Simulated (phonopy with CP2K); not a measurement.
# Vibrational modes of SiS₂

SiS₂, tetragonal, space group I4̄2d (No. 122). Drawn are two of the zone-centre modes. The arrows give direction and relative size of each atom's displacement. Modes computed with LDA in CP2K and phonopy by finite displacements in a 1 × 1 × 1 supercell (6 × 6 × 6 k-points for the unit cell).

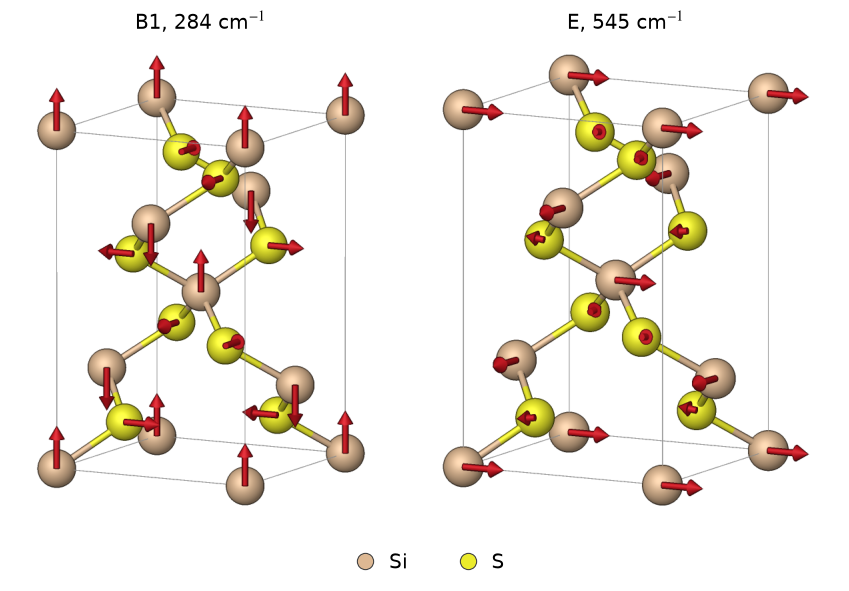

- The B1 mode at 284 cm⁻¹: S has 66 % of the kinetic energy.
- The E mode at 545 cm⁻¹ is twofold, so the motion can also point elsewhere; in it Si has 67 % of the kinetic energy.

The run (CP2K, forces on displaced supercells, LDA, SiS2, 6 atoms, k-mesh 6×6×6, basis DZVP-MOLOPT-SR-GTH, supercell 1×1×1) took 94 s on 4 threads of Arm Neoverse V1, shared host.
